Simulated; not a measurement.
**Run report: CaF$_{2}$, field-gradient calculation**

- system: CaF$_{2}$ (Pnma, 12 atoms in the cell)
- method: DFT, r2SCAN, plane-wave PAW, default files, scalar-relativistic, no spin polarisation

It belongs to a series of runs on one base structure; here: functional r2SCAN at the relaxed positions. Figures and captions count atoms from 1; the log counts them from 0 in places.

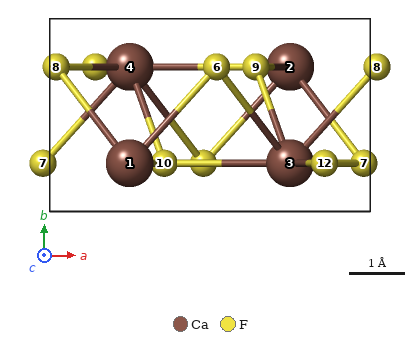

Figure 1. The structure as given in the input (ball-and-stick view of the cell of the calculation, along the c axis; atoms are numbered from 1 in the order of the input).

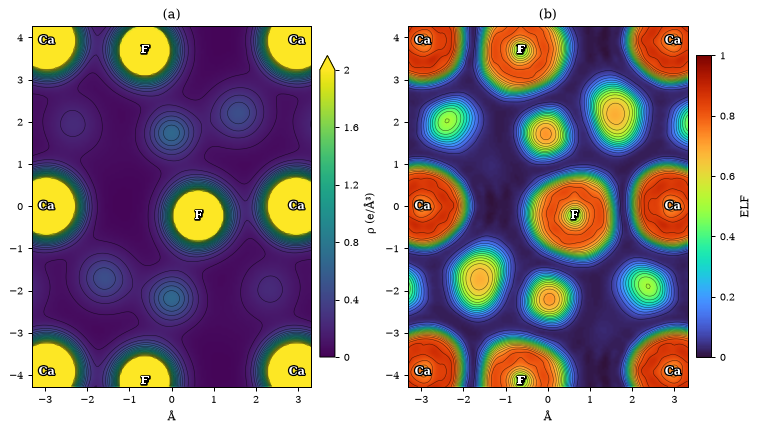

Figure 2. (a) valence electron density; (b) ELF on the (011̄) plane of the conventional cell. Away from the nuclei the density in this plane falls to 0.03 e/Å³ at its lowest. The strong features right at Ca lie inside the PAW spheres (semicore, d or f shells) and say nothing about bonding. Core electrons are frozen (PAW), so the fields are smoothed inside the atomic spheres.

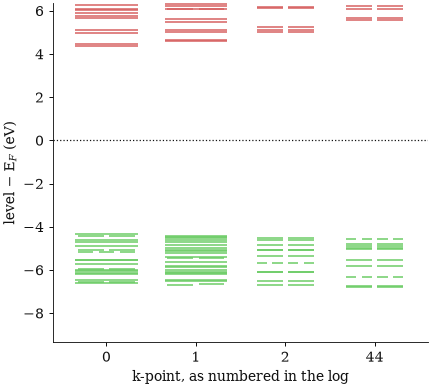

Figure 3. Kohn–Sham levels near the Fermi level (dotted) at the few k-points that the log prints; levels within 0.02 eV of each other stand side by side. Among these points the highest filled and lowest empty levels are 8.71 eV apart, which is the gap on the mesh.

These pictures come from the run below.

Input file
```yaml
crystal:
  lattice:
    - [5.92909833, 0.0, 0.0]
    - [0.0, 3.56361707, 0.0]
    - [0.0, 0.0, 6.99178186]
  atoms:
    - { symbol: Ca, position: [0.2495552379, 0.25, 0.889476699] }
    - { symbol: Ca, position: [0.7504447621, 0.75, 0.110523301] }
    - { symbol: Ca, position: [0.7495552379, 0.25, 0.610523301] }
    - { symbol: Ca, position: [0.2504447621, 0.75, 0.389476699] }
    - { symbol: F, position: [0.4794635616, 0.25, 0.1642434633] }
    - { symbol: F, position: [0.5205364384, 0.75, 0.8357565367] }
    - { symbol: F, position: [0.9794635616, 0.25, 0.3357565367] }
    - { symbol: F, position: [0.0205364384, 0.75, 0.6642434633] }
    - { symbol: F, position: [0.6430267226, 0.75, 0.4253108488] }
    - { symbol: F, position: [0.3569732774, 0.25, 0.5746891512] }
    - { symbol: F, position: [0.1430267226, 0.75, 0.0746891512] }
    - { symbol: F, position: [0.8569732774, 0.25, 0.9253108488] }
kpoints:
  mp_grid: { grid: [5, 8, 4] }
scf:
  occupations: { method: fermi_dirac, width: 0.01 }
hamiltonian:
  xc: r2scan
  pseudopotentials: { kind: paw }
output:
  forces: true
  stress: true
  populations: true
  efg: { quadrupole_moments_barn: { Ca: -0.0408 }, contact_densities: true }
  write_density: true
  write_potential: true
  elf: true
  volumetric_format: npy
```

Run as:
```bash
dft run input.yaml --threads 1 --pin off --max-ram 3072MiB --backend cpu --events-out ev --progress --plain --runs-dir out
```

What the program printed
```
Engine: dft, aarch64-unknown-linux-gnu
Pseudopotentials: kind: paw
Pseudopotential: Ca, paw, valence charge 10, recommended cutoff 500 eV (meta_gga), Ca.paw
Pseudopotential: F, paw, valence charge 7, recommended cutoff 500 eV (meta_gga), F.paw
Functional definition: r2SCAN
  parameter k0 = 0.174
  parameter k1 = 0.065
  parameter a1 = 4.9479
  exchange = r2scan_x(k0 = k0, k1 = k1, a1 = a1)
  correlation = r2scan_c
Crystal: 12 atoms, lattice volume = 147.730 Å³
Basis set: ecut = 500 eV, 3761 PW (Γ), exchange–correlation on 180×108×216 points (64 copies of the dense FFT grid, shifted against one another)
Bands: 60, of which v1, the nominal top of the filled ones, is band 48 counted from 1 (47 counted from 0)
Symmetry: 8 space group operations
Space group: Pnma (ITA 62), of the structure as read, at distance tolerance 5.3e-5 Å
k-points: 45 of 160
Non-local potential: Ca, projectors of the file, l = 0: 3, l = 1: 2, l = 2: 2
Non-local potential: F, projectors of the file, l = 0: 2, l = 1: 2, l = 2: 1
PAW form: soft (Blöchl's): semilocal exchange-correlation on the pseudo side does not see the compensation charge
PAW frozen core: Ca, regenerated for the run's functional (the file was generated under x = pbe(κ = 0.804, μ = 0.2195149727645171), c = pbe(β = 0.06672455060314922))
PAW frozen core: F, regenerated for the run's functional (the file was generated under x = pbe(κ = 0.804, μ = 0.2195149727645171), c = pbe(β = 0.06672455060314922))
PAW one-centre angular grid: Ca, 302 points (default); XC on 160 Gauss nodes
PAW one-centre angular grid: F, 302 points (default); XC on 160 Gauss nodes
Initial density: superposition of atomic densities (neutral atoms: chi_scale 0, normalization atom), corrected by the library's trained network
Initial wavefunctions: pseudopotential atomic-orbital guess
Functional: x = r2scan, c = r2scan; τ floored in thin density (d = 2e-4 eV/Å³)
SCF iter   1: F=—  HF=-13791.795848 eV  |F-HF|=—  |Δ(HF+E_count)|=         —  Δρ=9.74e-3  dr2=1.38e-1  dr2_τ=2.73e-1  ethr=1.77e-3  ⟨swp⟩=10.0  Hψ=13391  notcnv=0  defer=1
preconditioner: auto → Resta (q_TF=auto, 2.539 Å⁻¹)  ε∞=3.1  [insulator: Δε(μ)=8.946 eV  Ē_g=19.667 eV  σ=0.010 eV  W_gap=1.00  n_scr=42 (ndim 8)  ℏωp=28.7 eV  f_vac=0.011  D(μ)=0.00/eV (n_scr^D=0)  ε∞_Penn≈3.1]
SCF iter   2: F=—  HF=-13792.066220 eV  |F-HF|=—  |Δ(HF+E_count)|=   2.70e-1  Δρ=4.29e-3  dr2=1.65e-2  dr2_τ=2.59e-3  ethr=1.44e-4  ⟨swp⟩=3.2  Hψ=5504  notcnv=0  defer=287
SCF iter   3: F=—  HF=-13792.062056 eV  |F-HF|=—  |Δ(HF+E_count)|=   4.16e-3  Δρ=1.49e-3  dr2=2.38e-3  dr2_τ=2.73e-4  ethr=1.72e-5  ⟨swp⟩=3.5  Hψ=4578  notcnv=0  defer=287
SCF iter   4: F=—  HF=-13792.061412 eV  |F-HF|=—  |Δ(HF+E_count)|=   6.44e-4  Δρ=3.31e-4  dr2=8.20e-5  dr2_τ=1.83e-5  ethr=2.47e-6  ⟨swp⟩=2.5  Hψ=4372  notcnv=0  defer=287
SCF iter   5: F=—  HF=-13792.061434 eV  |F-HF|=—  |Δ(HF+E_count)|=   2.28e-5  Δρ=6.55e-5  dr2=4.00e-6  dr2_τ=5.51e-7  ethr=8.54e-8  ⟨swp⟩=3.0  Hψ=4762  notcnv=0  defer=287
SCF iter   6: F=—  HF=-13792.061435 eV  |F-HF|=—  |Δ(HF+E_count)|=   7.19e-7  Δρ=4.12e-5  dr2=1.38e-6  dr2_τ=1.58e-7  ethr=4.17e-9  ⟨swp⟩=2.0  Hψ=4346  notcnv=0  defer=287
SCF iter   7: F=-13792.061435 eV  HF=-13792.061435 eV  |F-HF|=7.50e-9  |Δ(HF+E_count)|=   2.35e-7  Δρ=5.85e-6  dr2=4.57e-8  dr2_τ=3.48e-9  ethr=1.04e-10  ⟨swp⟩=14.1  Hψ=21525  notcnv=0
SCF 1 converged in 7 iterations: F = -13792.061435 eV  dr2 = 4.57e-8
  greatest PAW one-centre occupation: 0.995 electrons in one spin orbital (limit 2), on the Ca atom at site 3 (counted from 0), in its partial waves of l = 0
SCF converged after 7 iterations
Free energy (F): -13792.061435 eV
Harris-Foulkes:  -13792.061435 eV  (|F-HF|=7.50e-9)
Internal energy: -13792.061435 eV  (E = F + TS)
E sigma→0 (E₀):  -13792.061435 eV
Fermi energy:    8.187435 eV
--- Per-component energies (eV) ---
  E_band       = -735.901382
  E_kinetic    = 2788.203109
  E_local      = -6483.833156  (includes V_loc(G=0)·N_el)
  E_nonlocal   = 833.555714
  E_hartree    = 2264.734446
  E_xc         = -1190.393162
  E_vxc        = -1718.148510  (∫ρ·V_xc dr)
  E_paw        = -5079.650604  (= ΣΔE_a)
  E_vpaw       = -800.516836  (= ΣTr[D̂ρ^β])
  E_aug_tail   = 0.008469  (compensation charges beyond the density's cutoff)
  E_vtau       = 115.347886  (kinetic-family band-sum trace: ∫τ·v_τ [+ j·A + Jᵃ·Aᵃ] dr)
  E_ewald      = -6923.552459
  E_core_change = -1.133793  (= ΣΔE_core)
  E_smearing   = -0.000000  (= −TS)
  E_closure    = 0.000000  (closes the sum)
  Σ components = -13792.061435   (vs F -13792.061435, Δ=0.00e0)
--- Forces (eV/Å), atoms counted from 1 ---
  atom   1  Ca    -0.00920728    -0.00000000    -0.00040784
  atom   2  Ca     0.00920728    -0.00000000     0.00040784
  atom   3  Ca    -0.00920728    -0.00000000     0.00040784
  atom   4  Ca     0.00920728    -0.00000000    -0.00040784
  atom   5  F      0.00311564    -0.00000000    -0.00026639
  atom   6  F     -0.00311564     0.00000000     0.00026639
  atom   7  F      0.00311564     0.00000000     0.00026639
  atom   8  F     -0.00311564     0.00000000    -0.00026639
  atom   9  F     -0.01782661    -0.00000000     0.01714515
  atom  10  F      0.01782661    -0.00000000    -0.01714515
  atom  11  F     -0.01782661     0.00000000    -0.01714515
  atom  12  F      0.01782661     0.00000000     0.01714515
  max |Σ_I F_I| component: 3.47e-18 eV/Å
--- Stress (GPa, compression-positive) ---
       -0.265867       0.000000       0.000000
        0.000000      -0.156166       0.000000
        0.000000       0.000000      -0.430603
  P = ⅓ Tr σ = -0.2842 GPa (-2.842 kbar)
--- PAW observables at the nuclei: V_zz in 10²¹ V/m², potentials from the cell's mean, atoms counted from 1 ---
  atom   1  Ca V_zz =    -1.787199   η = 0.6467   by run symmetry: allowed   C_q = +1.7631 MHz
            electrostatic potential = -2214.408500 V   contact ρ = 41202.876828 e/Å³
  atom   2  Ca V_zz =    -1.787199   η = 0.6467   by run symmetry: allowed   C_q = +1.7631 MHz
            electrostatic potential = -2214.408500 V   contact ρ = 41202.876828 e/Å³
  atom   3  Ca V_zz =    -1.787199   η = 0.6467   by run symmetry: allowed   C_q = +1.7631 MHz
            electrostatic potential = -2214.408500 V   contact ρ = 41202.876828 e/Å³
  atom   4  Ca V_zz =    -1.787199   η = 0.6467   by run symmetry: allowed   C_q = +1.7631 MHz
            electrostatic potential = -2214.408500 V   contact ρ = 41202.876828 e/Å³
  atom   5  F  V_zz =    -1.542793   η = 0.0755   by run symmetry: allowed
            electrostatic potential = -739.221798 V   contact ρ = 3119.620502 e/Å³
  atom   6  F  V_zz =    -1.542793   η = 0.0755   by run symmetry: allowed
            electrostatic potential = -739.221798 V   contact ρ = 3119.620502 e/Å³
  atom   7  F  V_zz =    -1.542793   η = 0.0755   by run symmetry: allowed
            electrostatic potential = -739.221798 V   contact ρ = 3119.620502 e/Å³
  atom   8  F  V_zz =    -1.542793   η = 0.0755   by run symmetry: allowed
            electrostatic potential = -739.221798 V   contact ρ = 3119.620502 e/Å³
  atom   9  F  V_zz =    +1.479851   η = 0.2076   by run symmetry: allowed
            electrostatic potential = -739.051513 V   contact ρ = 3119.353024 e/Å³
  atom  10  F  V_zz =    +1.479851   η = 0.2076   by run symmetry: allowed
            electrostatic potential = -739.051513 V   contact ρ = 3119.353024 e/Å³
  atom  11  F  V_zz =    +1.479851   η = 0.2076   by run symmetry: allowed
            electrostatic potential = -739.051513 V   contact ρ = 3119.353024 e/Å³
  atom  12  F  V_zz =    +1.479851   η = 0.2076   by run symmetry: allowed
            electrostatic potential = -739.051513 V   contact ρ = 3119.353024 e/Å³
--- Band table (eV; the first three rows and the last of 45) ---
  k-point 0: bands = ["-33.4841", "-33.4419", "-33.4379", "-33.4343", "-17.7568", "-17.4383", "-17.4265", "-17.0262", "-16.9948", "-16.7961", "-16.6269", "-16.5756", "-13.6022", "-13.5905", "-13.5634", "-13.5252", "-13.5110", "-13.5098", "-13.5058", "-13.4643", "-13.3460", "-13.3373", "-13.0950", "-12.9370", "1.5684", "1.6300", "1.6330", "1.7343", "2.0064", "2.0421", "2.1301", "2.1884", "2.2335", "2.2349", "2.4708", "2.6301", "2.6697", "3.0216", "3.0302", "3.0409", "3.1101", "3.1228", "3.3089", "3.4695", "3.5551", "3.7580", "3.7595", "3.8325", "12.5396", "12.6348", "13.1801", "13.2914", "13.8566", "13.9682", "14.0974", "14.2298", "14.2681", "14.4400", "14.6293", "14.6744"]
  k-point 1: bands = ["-33.4794", "-33.4525", "-33.4334", "-33.4330", "-17.7181", "-17.4861", "-17.3792", "-17.0932", "-16.9709", "-16.8240", "-16.6110", "-16.5741", "-13.5825", "-13.5555", "-13.5384", "-13.5259", "-13.5178", "-13.5087", "-13.5030", "-13.4534", "-13.3703", "-13.2668", "-13.1599", "-12.9915", "1.5093", "1.5230", "1.6876", "1.7166", "2.0184", "2.0511", "2.1151", "2.1741", "2.3064", "2.3533", "2.5628", "2.7241", "2.7249", "2.7667", "2.9918", "3.0834", "3.1084", "3.2189", "3.3582", "3.4866", "3.5655", "3.6540", "3.7135", "3.7394", "12.8044", "12.8330", "13.2127", "13.2964", "13.6568", "13.7997", "14.2560", "14.2601", "14.2840", "14.3985", "14.5067", "14.6078"]
  k-point 2: bands = ["-33.4673", "-33.4673", "-33.4319", "-33.4319", "-17.6123", "-17.6123", "-17.2374", "-17.2374", "-16.9042", "-16.9042", "-16.5820", "-16.5820", "-13.5621", "-13.5621", "-13.5351", "-13.5351", "-13.5042", "-13.5042", "-13.4330", "-13.4330", "-13.3210", "-13.3210", "-13.1247", "-13.1247", "1.4711", "1.4711", "1.6820", "1.6820", "2.0806", "2.0806", "2.1140", "2.1140", "2.4975", "2.4975", "2.5013", "2.5013", "2.8568", "2.8568", "3.1100", "3.1100", "3.1347", "3.1347", "3.3583", "3.3583", "3.5768", "3.5768", "3.6796", "3.6796", "13.1853", "13.1853", "13.2991", "13.2991", "13.4317", "13.4317", "14.3279", "14.3279", "14.3507", "14.3507", "14.7152", "14.7152"]
  k-point 44: bands = ["-33.4302", "-33.4302", "-33.4238", "-33.4238", "-17.5174", "-17.5174", "-17.4670", "-17.4670", "-16.7518", "-16.7518", "-16.7215", "-16.7215", "-13.6547", "-13.6547", "-13.6349", "-13.6349", "-13.5301", "-13.5301", "-13.5119", "-13.5119", "-13.1894", "-13.1894", "-13.1274", "-13.1274", "1.3764", "1.3764", "1.4252", "1.4252", "1.8419", "1.8419", "1.8443", "1.8443", "2.3632", "2.3632", "2.6289", "2.6289", "3.1639", "3.1639", "3.1871", "3.1871", "3.2816", "3.2816", "3.3738", "3.3738", "3.5996", "3.5996", "3.6043", "3.6043", "13.7424", "13.7424", "13.8738", "13.8738", "14.2644", "14.2644", "14.4229", "14.4229", "14.6555", "14.6555", "14.7990", "14.7990"]
--- Löwdin populations: 12 sites ---
  site symbol       q [e]
     0     Ca      8.2538
     1     Ca      8.2538
     2     Ca      8.2538
     3     Ca      8.2538
     4      F      7.7761
     5      F      7.7761
     6      F      7.7761
     7      F      7.7761
     8      F      7.7771
     9      F      7.7771
    10      F      7.7771
    11      F      7.7771
  spilling = 0.008043 (of n_electrons = 96.000000)
```

File populations.tsv
```
# site	symbol	l	j	q
# orbitals = lowdin
# n_electrons = 96.000000
# spilling = 0.008043
0	Ca	0_3S	-	1.986665
0	Ca	0_4S	-	0.276451
0	Ca	1_3P	-	5.990647
1	Ca	0_3S	-	1.986665
1	Ca	0_4S	-	0.276451
1	Ca	1_3P	-	5.990647
2	Ca	0_3S	-	1.986665
2	Ca	0_4S	-	0.276451
2	Ca	1_3P	-	5.990647
3	Ca	0_3S	-	1.986665
3	Ca	0_4S	-	0.276451
3	Ca	1_3P	-	5.990647
4	F	0_2S	-	1.938768
4	F	1_2P	-	5.837314
5	F	0_2S	-	1.938768
5	F	1_2P	-	5.837314
6	F	0_2S	-	1.938768
6	F	1_2P	-	5.837314
7	F	0_2S	-	1.938768
7	F	1_2P	-	5.837314
8	F	0_2S	-	1.933093
8	F	1_2P	-	5.844018
9	F	0_2S	-	1.933093
9	F	1_2P	-	5.844018
10	F	0_2S	-	1.933093
10	F	1_2P	-	5.844018
11	F	0_2S	-	1.933093
11	F	1_2P	-	5.844018
```

File rho_z.tsv
```
# z_ang	rho[e/angstrom^3]
# format = dft-planar-average/11
# lattice	5.929098330	0.000000000	0.000000000
# lattice	0.000000000	3.563617070	0.000000000
# lattice	0.000000000	0.000000000	6.991781860
# sites	12
# site	20	1.479637544	0.890904267	6.219027049
# site	20	4.449460786	2.672712802	0.772754811
# site	20	4.444186709	0.890904267	4.268645741
# site	20	1.484911621	2.672712802	2.723136119
# site	9	2.842786602	0.890904267	1.148354467
# site	9	3.086311728	2.672712802	5.843427393
# site	9	5.807335767	0.890904267	2.347536463
# site	9	0.121762563	2.672712802	4.644245397
# site	9	3.812568667	2.672712802	2.973680678
# site	9	2.116529663	0.890904267	4.018101182
# site	9	0.848019502	2.672712802	0.522210252
# site	9	5.081078828	0.890904267	6.469571608
0.000000	3.908124e-1
0.129477	4.411822e-1
0.258955	5.702436e-1
0.388432	7.246584e-1
0.517910	8.470308e-1
0.647387	9.091059e-1
0.776865	9.214011e-1
0.906342	9.027885e-1
1.035820	8.534454e-1
1.165297	7.593212e-1
1.294774	6.182405e-1
1.424252	4.576522e-1
1.553729	3.229801e-1
1.683207	2.493281e-1
1.812684	2.493281e-1
1.942162	3.229801e-1
2.071639	4.576522e-1
2.201117	6.182405e-1
2.330594	7.593212e-1
2.460071	8.534454e-1
2.589549	9.027885e-1
2.719026	9.214011e-1
2.848504	9.091059e-1
2.977981	8.470308e-1
3.107459	7.246584e-1
3.236936	5.702436e-1
3.366413	4.411822e-1
3.495891	3.908124e-1
3.625368	4.411822e-1
3.754846	5.702436e-1
3.884323	7.246584e-1
4.013801	8.470308e-1
4.143278	9.091059e-1
4.272756	9.214011e-1
4.402233	9.027885e-1
4.531710	8.534454e-1
4.661188	7.593212e-1
4.790665	6.182405e-1
4.920143	4.576522e-1
5.049620	3.229801e-1
5.179098	2.493281e-1
5.308575	2.493281e-1
5.438053	3.229801e-1
5.567530	4.576522e-1
5.697007	6.182405e-1
5.826485	7.593212e-1
5.955962	8.534454e-1
6.085440	9.027885e-1
6.214917	9.214011e-1
6.344395	9.091059e-1
6.473872	8.470308e-1
6.603350	7.246584e-1
6.732827	5.702436e-1
6.862304	4.411822e-1
```

File v_z.tsv
```
# z_ang	v_es[eV]	v_tot[eV]
# format = dft-planar-average/11
# xc	r2scan
# density_cutoff_ev	2000
# datasets	Ca=:simpson_from_first_knot:soft:shift=0	F=:simpson_from_first_knot:soft:shift=0
# lattice	5.929098330	0.000000000	0.000000000
# lattice	0.000000000	3.563617070	0.000000000
# lattice	0.000000000	0.000000000	6.991781860
# sites	12
# site	20	1.479637544	0.890904267	6.219027049
# site	20	4.449460786	2.672712802	0.772754811
# site	20	4.444186709	0.890904267	4.268645741
# site	20	1.484911621	2.672712802	2.723136119
# site	9	2.842786602	0.890904267	1.148354467
# site	9	3.086311728	2.672712802	5.843427393
# site	9	5.807335767	0.890904267	2.347536463
# site	9	0.121762563	2.672712802	4.644245397
# site	9	3.812568667	2.672712802	2.973680678
# site	9	2.116529663	0.890904267	4.018101182
# site	9	0.848019502	2.672712802	0.522210252
# site	9	5.081078828	0.890904267	6.469571608
0.000000	5.011142e0	-5.100332e0
0.129477	4.761031e0	-5.447700e0
0.258955	3.891208e0	-6.664786e0
0.388432	2.855805e0	-8.232549e0
0.517910	1.848980e0	-9.740213e0
0.647387	9.346272e-1	-1.107460e1
0.776865	5.539251e-1	-1.169391e1
0.906342	8.320851e-1	-1.132238e1
1.035820	1.746778e0	-9.967209e0
1.165297	3.087407e0	-7.917881e0
1.294774	4.396083e0	-5.811058e0
1.424252	5.616065e0	-3.892004e0
1.553729	6.829959e0	-2.148343e0
1.683207	7.641368e0	-9.522536e-1
1.812684	7.641368e0	-9.522536e-1
1.942162	6.829959e0	-2.148343e0
2.071639	5.616065e0	-3.892004e0
2.201117	4.396083e0	-5.811058e0
2.330594	3.087407e0	-7.917881e0
2.460071	1.746778e0	-9.967209e0
2.589549	8.320851e-1	-1.132238e1
2.719026	5.539251e-1	-1.169391e1
2.848504	9.346272e-1	-1.107460e1
2.977981	1.848980e0	-9.740213e0
3.107459	2.855805e0	-8.232549e0
3.236936	3.891208e0	-6.664786e0
3.366413	4.761031e0	-5.447700e0
3.495891	5.011142e0	-5.100332e0
3.625368	4.761031e0	-5.447700e0
3.754846	3.891208e0	-6.664786e0
3.884323	2.855805e0	-8.232549e0
4.013801	1.848980e0	-9.740213e0
4.143278	9.346272e-1	-1.107460e1
4.272756	5.539251e-1	-1.169391e1
4.402233	8.320851e-1	-1.132238e1
4.531710	1.746778e0	-9.967209e0
4.661188	3.087407e0	-7.917881e0
4.790665	4.396083e0	-5.811058e0
4.920143	5.616065e0	-3.892004e0
5.049620	6.829959e0	-2.148343e0
5.179098	7.641368e0	-9.522536e-1
5.308575	7.641368e0	-9.522536e-1
5.438053	6.829959e0	-2.148343e0
5.567530	5.616065e0	-3.892004e0
5.697007	4.396083e0	-5.811058e0
5.826485	3.087407e0	-7.917881e0
5.955962	1.746778e0	-9.967209e0
6.085440	8.320851e-1	-1.132238e1
6.214917	5.539251e-1	-1.169391e1
6.344395	9.346272e-1	-1.107460e1
6.473872	1.848980e0	-9.740213e0
6.603350	2.855805e0	-8.232549e0
6.732827	3.891208e0	-6.664786e0
6.862304	4.761031e0	-5.447700e0
```

Summary

| quantity | value |
| --- | --- |
| outcome | converged |
| space group (tolerance 0.01 Å) | Pnma (62) |
| electrons treated | 96 |
| free energy | −13792.0614 eV |
| Fermi energy | 8.187 eV |
| gap on the k-point mesh | 8.71 eV |
| pressure | −0.28 GPa |
| field gradient V_zz (10²¹ V/m²) | Ca −1.79, Ca −1.79, Ca −1.79, Ca −1.79, F −1.54, F −1.54, F −1.54, F −1.54 (the first 8 of 12 sites) |
| largest force (length of the vector) | 0.025 eV/Å |
| hardware | 1 thread of Arm Neoverse V2, 128 GiB of memory available, shared host |
| wall time | 81 s |
| peak memory | 0.81 GiB |
